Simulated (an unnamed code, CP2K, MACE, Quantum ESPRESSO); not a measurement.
**A relaxed frame of amorphous polyoxymethylene (as short chains C9O8H20) from 400 K (111 atoms) under volume change, by several methods**

Aim: pressure against volume for a relaxed frame of amorphous polyoxymethylene (as short chains C9O8H20) from 400 K (111 atoms), with plane waves as the reference.

Results are calculated, not measured.

### 1. The cell

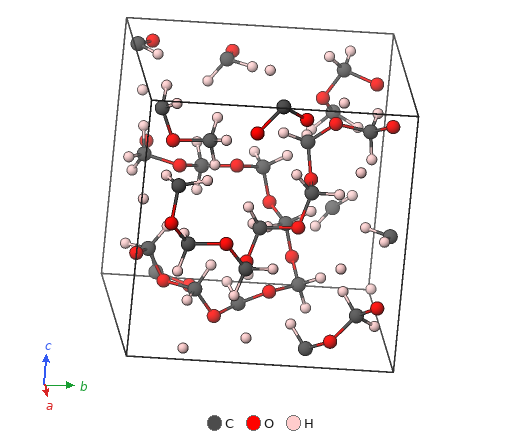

The cell (carbon dark grey, oxygen red, hydrogen pink). Bonds to atoms that aren't drawn are left out. Some periodic images of atoms are drawn too.

The cell holds 111 atoms (27 C, 24 O and 60 H), with edges of 10.11, 10.11 and 10.11 Å. Recipe: 3 polyoxymethylene chains of 7 units with methyl end groups placed at random, at 1.24 g/cm³; overlaps pushed apart, then 20 ps at 800 K with MMFF94 bonds, angles, torsions, charges and radii (Halgren, J. Comput. Chem. 17, 490 (1996)) in harmonic and 12-6 forms. Snapshot after 30 ps at 400 K and fixed volume. Then the atoms were relaxed with MACE MPA-0 medium in the fixed cell. Then the atoms were relaxed with CP2K double zeta, PBE+D3(BJ).

Bonds by pair of elements; cutoffs follow the first minimum of g(r), held within bounds set by covalent radii, and pairs that aren't listed don't count as bonded:

| pair A-B | cutoff (Å) | bonds | mean length (Å) | spread (Å) | shortest (Å) | B about A | A about B |
| --- | --- | --- | --- | --- | --- | --- | --- |
| H-C | 1.34 | 60 | 1.1 | 0.003 | 1.09 | 1 | 2.22 |
| C-O | 1.73 | 48 | 1.42 | 0.017 | 1.39 | 1.78 | 2 |

### 2. The reference input

Quantum ESPRESSO 7.5: Kohn-Sham DFT, PBE+D3(BJ), SSSP efficiency 1.3.0 pseudopotentials, plane waves. Its input, pw.in, for the unchanged cell:

```
&control
  calculation = 'scf'
  pseudo_dir = './pseudo'
  outdir = './tmp'
  disk_io = 'none'
  tprnfor = .true.
  tstress = .true.
/
&system
  ibrav = 0
  nat = 111
  ntyp = 3
  ecutwfc = 60
  ecutrho = 480
  nosym = .true.
  occupations = 'smearing'
  smearing = 'fd'
  degauss = 0.003675
  vdw_corr = 'dft-d3'
  dftd3_version = 4
  dftd3_threebody = .false.
/
&electrons
  conv_thr = 5.5e-07
  electron_maxstep = 100
  mixing_beta = 0.4
  mixing_mode = 'plain'
  diagonalization = 'david'
/
ATOMIC_SPECIES
C 12.011 C.upf
O 15.999 O.upf
H 1.008 H.upf
CELL_PARAMETERS angstrom
10.11090 0.00000 0.00000
0.00000 10.11090 0.00000
0.00000 0.00000 10.11090
ATOMIC_POSITIONS crystal
C 0.31761 0.07613 0.57477
O 0.37145 0.20591 0.55551
C 0.27229 0.29962 0.52867
O 0.33303 0.42426 0.55600
[... 105 atom lines left out ...]
H 0.10182 0.89295 0.39430
H 0.11356 0.76504 0.27083
K_POINTS gamma
```

```console
$ OMP_NUM_THREADS=1 mpirun -np 4 pw.x -in pw.in > output.txt
```

Run time: 61 s. Hardware: 4 MPI ranks of Arm Neoverse V2, shared host; peak memory 2.6 GiB.

It converged with an r.m.s. force component of 0.12 eV/Å and a pressure of -0.59 GPa.

### 3. The levels

Every level solves the same cells as single points. CPU time is summed over a level's finished runs, on a host shared with the other runs, so it is rough; the force column is the median over cells of the r.m.s. difference of force components from the reference.

| level | basis or training data | k-points | runs finished | CPU time | peak memory (GiB) | force difference (meV/Å) |
| --- | --- | --- | --- | --- | --- | --- |
| QE, PBE+D3(BJ) | plane waves, SSSP efficiency, 60/480 Ry | Γ | 5 of 5 | 21 min | 2.7 | reference |
| MACE MPA-0 medium | trained on PBE(+U) plane-wave data | - | 5 of 5 | - | - | 121 |

Runs without a converged result: CP2K 2026.2, 3 relaxations (not converged). A level enters a table below only where it finished every cell that the table needs.

The reference's own r.m.s. force component runs from 116 to 120 meV/Å over these cells.

### 4. Pressure against volume

The cell is scaled evenly, and at each volume CP2K double zeta, PBE+D3(BJ) relaxes the atoms again before the single points. The unchanged volume is 9.312 Å³ an atom. Pressures in GPa:

| level | -6 % | -3 % | 0 | +3 % | +6 % |
| --- | --- | --- | --- | --- | --- |
| QE, PBE+D3(BJ) | -0.07 | -0.39 | -0.59 | -0.86 | -0.95 |
| MACE MPA-0 medium | 3.91 | 3.07 | 2.38 | 1.64 | 1.19 |

Energy less that of the unchanged cell at the same level, in meV an atom:

| level | -6 % | -3 % | +3 % | +6 % |
| --- | --- | --- | --- | --- |
| QE, PBE+D3(BJ) | 1.72 | 0.40 | 0.01 | 0.33 |
| MACE MPA-0 medium | 11.14 | 5.38 | -3.67 | -6.31 |

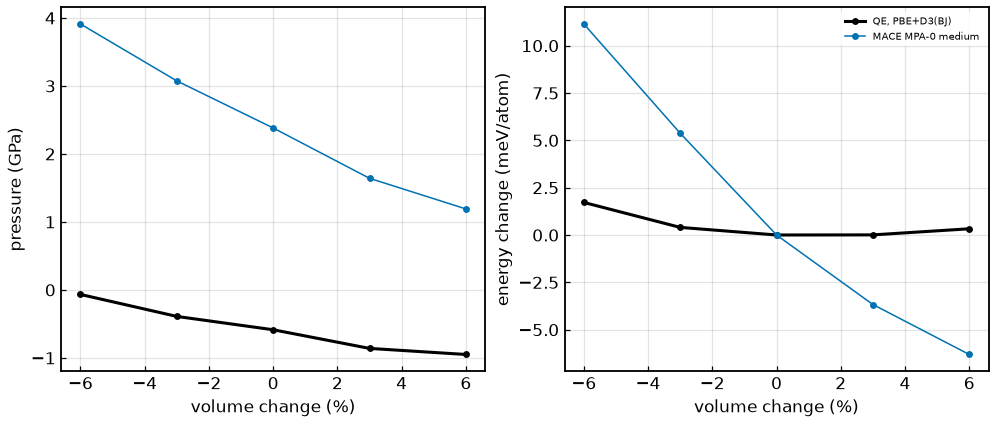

Pressure and energy against volume, by level.

### 5. Moduli

From the three volumes nearest the unchanged one: B from the slope of pressure against ln V and from the curvature of the energy, the pressure that the slope of the energy implies, and the volume change at which the printed pressure crosses zero (a dash if it doesn't within the range).

| level | B from pressures (GPa) | B from energies (GPa) | printed pressure (GPa) | pressure from energies (GPa) | zero pressure at (%) |
| --- | --- | --- | --- | --- | --- |
| QE, PBE+D3(BJ) | 7.8 | 7.8 | -0.59 | 0.11 | - |
| MACE MPA-0 medium | 23.9 | 32.6 | 2.38 | 2.59 | - |

As a check by hand on the reference: from -3 to +3 % the pressure falls by 0.47 GPa while ln V grows by 0.0600, a ratio of 7.8 GPa.

Gap between the highest filled and the lowest empty level on the runs' k-points, in eV:

| level | -6 % | -3 % | 0 | +3 % | +6 % |
| --- | --- | --- | --- | --- | --- |
| QE, PBE+D3(BJ) | 5.30 | 5.29 | 5.23 | 5.20 | 5.14 |

### 6. Findings

The plane-wave reference (PBE+D3(BJ)) gives a bulk modulus of 7.8 GPa from its pressures, at a volume where its pressure is -0.59 GPa, and the pressure stays negative over the whole range. Learned potentials: MACE MPA-0 medium 23.9 GPa (+205 %); its pressure lies +2.97 GPa from the reference's. Moduli from the energies run from 8 to 33 GPa and part from those from pressures by as much as +37 % (MACE MPA-0 medium); they rest on small differences of energy, and for levels other than CP2K double zeta, PBE+D3(BJ) they hold the work of leftover forces.

The learned potentials carry no dispersion term, which the reference has. The reference's gap falls as the cell grows, from 5.30 eV at -6 % to 5.14 eV at +6 %.

Caveats: The atoms follow CP2K double zeta, PBE+D3(BJ), not each level's own minimum, so these moduli only approach relaxed ones and hang on that choice. Three points at finite strain give rough moduli, at the given volume rather than at zero pressure. Pressures at a fixed plane-wave cutoff or in a small atom-centred basis hold some basis error. The reference samples only Γ, in a cell whose shortest periodic width is 10 Å. The reference isn't exact: its cutoffs and mesh weren't converged further here. Where levels are smeared, the DFT runs use Fermi–Dirac occupations at 580 K (0.05 eV), and energies are free energies. Some relaxations stopped short of their force threshold.

[Logs are printed without paths, hosts, clocks, repeated set-up lines and the standing remarks that a program may print on its own settings, such as how far it seeks lower states.]

[Hosts, paths, dates, database ids (printed as entryN), source tags and the programs' standing remarks are cut or masked in the printed files.]

[The MMFF94 radii named for the starting cell were scaled by 0.96; in molecules described by MMFF94, hydrogen bound to N, O or S took a small fixed 12-6 site in their place.]
